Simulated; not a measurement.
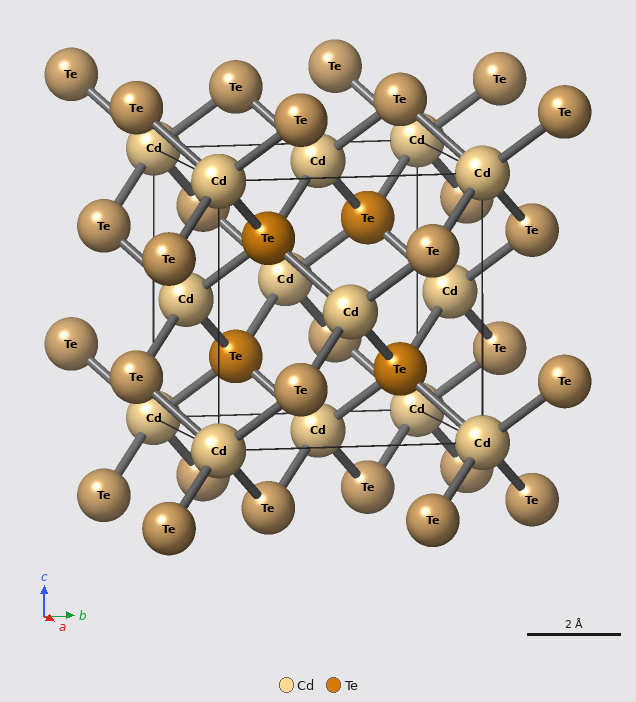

Figure 1. The structure (ball-and-stick view of the cell 4 times as large as that of the calculation, set on its symmetry axes, seen at an oblique angle; neighbours outside the cell are drawn fainter). Near neighbours in the crystal (not all of them lie inside the picture): Cd has 4 Te at 2.54 Å; Te has 4 Cd at 2.54 Å.

# CdTe: single-point calculation

CdTe (2 atoms in the cell), computed with DFT, PBE, plane waves, PAW, no spin polarisation.

The structure derives from an entry of the Crystallography Open Database.

**The input**
```yaml
crystal:
  lattice:
    - [0.0, 2.9338934746, 2.9338934746]
    - [2.9338934746, 0.0, 2.9338934746]
    - [2.9338934746, 2.9338934746, 0.0]
  atoms:
    - { symbol: Cd, position: [0.0, 0.0, 0.0] }
    - { symbol: Te, position: [0.75, 0.75, 0.75] }
basis:
  ecutwfc: 420
  precision: f64
kpoints:
  mp_grid: { grid: [10, 10, 10] }
hamiltonian:
  xc: pbe
scf:
  occupations: { method: fixed }
  eigensolver: { kind: davidson }
output:
  forces: true
  eigenvalues: true
  stress: true
```

Run as:
```bash
dft run input.yaml --threads 1 --pin off --max-ram 3072MiB --backend cpu --events-out ev --progress --plain --runs-dir out
```

**Output**
```
Engine: dft, x86_64-unknown-linux-gnu
Pseudopotentials: kind: paw
Pseudopotential: Cd, paw, valence charge 20, recommended cutoff 420 eV (normal), Cd.paw
Pseudopotential: Te, paw, valence charge 16, recommended cutoff 420 eV (normal), Te.paw
Functional definition: PBE
  parameter kappa = 0.804
  parameter beta = 0.06672455060314922
  exchange = pbe_x(kappa = kappa, mu = beta*pi^2/3)
  correlation = pbe_c(beta = beta)
davidson cushion auto → on  (no smearing: the cushion is to keep the highest requested band from converging to the state above it; pin scf.eigensolver.cushion to override)
Crystal: 2 atoms, lattice volume = 50.508 Å³
Basis set: ecut = 420 eV, 965 PW (Γ), exchange–correlation on 60×60×60 points (8 copies of the dense FFT grid, shifted against one another)
Bands: 22, of which v1, the nominal top of the filled ones, is band 18 counted from 1 (17 counted from 0)
Symmetry: 24 space group operations
Space group: F-43m (ITA 216), of the structure as read, at distance tolerance 3.7e-5 Å
k-points: 47 of 1000 (time reversal used)
Non-local potential: Cd, projectors of the file, l = 0: 3, l = 1: 2, l = 2: 2, l = 3: 1
Non-local potential: Te, projectors of the file, l = 0: 2, l = 1: 2, l = 2: 2, l = 3: 2
PAW form: soft (Blöchl's): semilocal exchange-correlation on the pseudo side does not see the compensation charge
PAW one-centre angular grid: Cd, 590 points (default); XC on 64 Gauss nodes
PAW one-centre angular grid: Te, 590 points (default); XC on 64 Gauss nodes
Initial density: superposition of atomic densities (neutral atoms: chi_scale 0, normalization atom), corrected by the library's trained network
Initial wavefunctions: pseudopotential atomic-orbital guess
Functional: x = pbe(κ = 0.804, μ = 0.2195149727645171), c = pbe(β = 0.06672455060314922)
SCF iter   1: F=—  HF=-15233.884150 eV  |F-HF|=—  |Δ(HF+E_count)|=         —  Δρ=8.38e-4  dr2=5.92e-4  ethr=1.77e-3  ⟨swp⟩=8.1  Hψ=4706  notcnv=0
preconditioner: auto → none  [insulator: Δε(μ)=1.673 eV  Ē_g=12.899 eV  n_scr=14 (ndim 8)  ℏωp=22.2 eV  f_vac=0.096  ε∞_Penn≈4.0]
iter 2 solved again at ethr=8.04e-8 eV; its pass at ethr=1.64e-6 eV (dr2=2.89e-5 eV) is discarded
SCF iter   2: F=—  HF=-15233.884179 eV  |F-HF|=—  |Δ(HF+E_count)|=   2.90e-5  Δρ=2.77e-4  dr2=2.89e-5  ethr=8.04e-8  ⟨swp⟩=2.3  Hψ=5919  notcnv=0  defer=2
SCF iter   3: F=—  HF=-15233.884178 eV  |F-HF|=—  |Δ(HF+E_count)|=   7.06e-7  Δρ=1.29e-4  dr2=5.35e-6  ethr=8.02e-8  ⟨swp⟩=3.0  Hψ=2735  notcnv=0
automatic band count: iteration 3 solves 21 bands in place of 22: the levels show a gap, and the empty bands left out lie too high to hold charge; the band table lists the bands solved (type scf.n_extra_bands for more)
SCF iter   4: F=—  HF=-15233.884180 eV  |F-HF|=—  |Δ(HF+E_count)|=   2.20e-6  Δρ=4.51e-5  dr2=7.57e-7  ethr=1.49e-8  ⟨swp⟩=3.5  Hψ=2807  notcnv=0
iter 5 did not close the SCF: its close was put off for the readings that it lacked (scf_convergence_deferred on its scf_iter line)
SCF iter   5: F=-15233.884181 eV  HF=-15233.884181 eV  |F-HF|=6.48e-8  |Δ(HF+E_count)|=   4.24e-7  Δρ=9.78e-6  dr2=2.40e-8  ethr=2.10e-9  ⟨swp⟩=3.0  Hψ=2748  notcnv=0
SCF iter   6: F=-15233.884181 eV  HF=-15233.884181 eV  |F-HF|=2.92e-9  |Δ(HF+E_count)|=   7.45e-8  Δρ=1.53e-6  dr2=5.67e-10  ethr=6.67e-11  ⟨swp⟩=3.9  Hψ=2841  notcnv=0
SCF 1 converged in 6 iterations: F = -15233.884181 eV  dr2 = 5.67e-10
  Residual-converged pass: ⟨swp⟩=2.7  Hψ=2081  notcnv=0  max |occ|·‖R‖ = 6.6e-6 eV (tolerance 6.7e-6 eV)  dr2=5.66e-10  dr2_onsite=8.28e-11  max |Δocc| = 0.0e0
  greatest PAW one-centre occupation: 1.000 electrons in one spin orbital (limit 2), on the Cd atom at site 0 (counted from 0), in its partial waves of l = 0
SCF converged after 6 iterations
Free energy (F): -15233.884181 eV
Harris-Foulkes:  -15233.884181 eV  (|F-HF|=2.92e-9)
Internal energy: -15233.884181 eV  (E = F + TS)
E sigma→0 (E₀):  -15233.884181 eV
Fermi energy:    12.529749 eV
--- Per-component energies (eV) ---
  E_band       = -650.431507
  E_kinetic    = 694.217394
  E_local      = -4743.763724  (includes V_loc(G=0)·N_el)
  E_nonlocal   = -276.915094
  E_hartree    = 2463.070876
  E_xc         = -305.546120
  E_vxc        = -331.983655  (∫ρ·V_xc dr)
  E_paw        = -8744.763658  (= ΣΔE_a)
  E_vpaw       = -918.127962  (= ΣTr[D̂ρ^β])
  E_aug_tail   = -0.000180  (compensation charges beyond the density's cutoff)
  E_ewald      = -4320.183674
  E_smearing   = -0.000000  (= −TS)
  E_closure    = -0.000000  (closes the sum)
  Σ components = -15233.884181   (vs F -15233.884181, Δ=0.00e0)
--- Forces (eV/Å), atoms counted from 1 ---
  atom   1  Cd    -0.00000000     0.00000000     0.00000000
  atom   2  Te     0.00000000    -0.00000000     0.00000000
  max |Σ_I F_I| component: 8.79e-17 eV/Å
--- Stress (GPa, compression-positive) ---
       30.000002       0.000000      -0.000000
        0.000000      30.000002       0.000000
       -0.000000       0.000000      30.000002
  P = ⅓ Tr σ = 30.0000 GPa (300.000 kbar)
--- Band table (eV; the first three rows and the last of 47) ---
  k-point 0: bands = ["-90.7662", "-51.8384", "-51.8384", "-51.8384", "-24.4555", "-24.4555", "-24.4555", "-24.4298", "-24.4298", "-0.8776", "2.6781", "2.6781", "2.6781", "3.2286", "3.2286", "12.5297", "12.5297", "12.5297", "14.2088", "16.7728", "16.7728"]
  k-point 1: bands = ["-90.7662", "-51.8384", "-51.8384", "-51.8384", "-24.4556", "-24.4554", "-24.4554", "-24.4298", "-24.4298", "-0.8084", "2.6937", "2.6937", "2.7100", "3.2262", "3.2262", "11.4353", "12.3573", "12.3573", "14.8061", "16.9013", "16.9946"]
  k-point 2: bands = ["-90.7662", "-51.8385", "-51.8384", "-51.8384", "-24.4559", "-24.4552", "-24.4552", "-24.4296", "-24.4296", "-0.6245", "2.7325", "2.7325", "2.8314", "3.2231", "3.2231", "9.7126", "11.9697", "11.9697", "14.9707", "17.4099", "17.4099"]
  k-point 46: bands = ["-90.7662", "-51.8388", "-51.8386", "-51.8385", "-24.4568", "-24.4553", "-24.4536", "-24.4297", "-24.4282", "0.0712", "2.9052", "2.9669", "3.1418", "3.2238", "4.3678", "6.6123", "8.7844", "8.8167", "16.4543", "17.0378", "18.9650"]
```

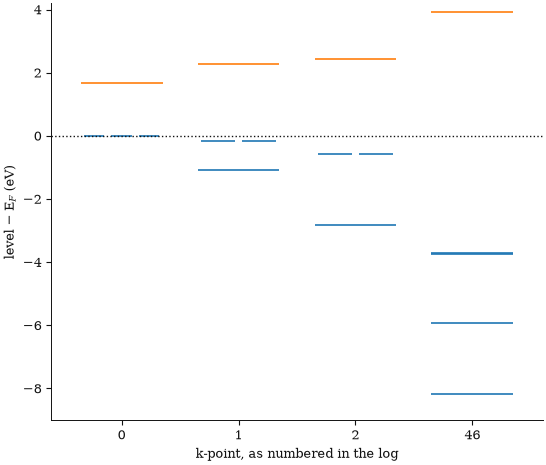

Figure 2. Kohn–Sham levels near the Fermi level (dotted) at the few k-points that the log prints; levels within 0.02 eV of each other stand side by side. Among these points the highest filled and lowest empty levels are 1.68 eV apart, which is the gap on the mesh.

**Results in brief**

| quantity | value |
| --- | --- |
| outcome | converged |
| space group (tolerance 0.01 Å) | F-43m (216) |
| electrons treated | 36 |
| free energy | −15233.8842 eV |
| Fermi energy | 12.530 eV |
| gap on the k-point mesh | 1.68 eV |
| pressure | 30.00 GPa |
| largest force (length of the vector) | under 0.001 eV/Å |
| hardware | 1 thread of Intel Xeon @ 2.50GHz (Skylake/Cascade Lake), 189 GiB of memory available, shared host |
| wall time | 12 s |
| peak memory | 0.37 GiB |

**Notes**

Settings chosen away from the usual ones: scf.eigensolver.kind set to davidson; basis.precision set to f64. The cell is under a pressure of 30 GPa at this level, so it is not at its equilibrium volume.
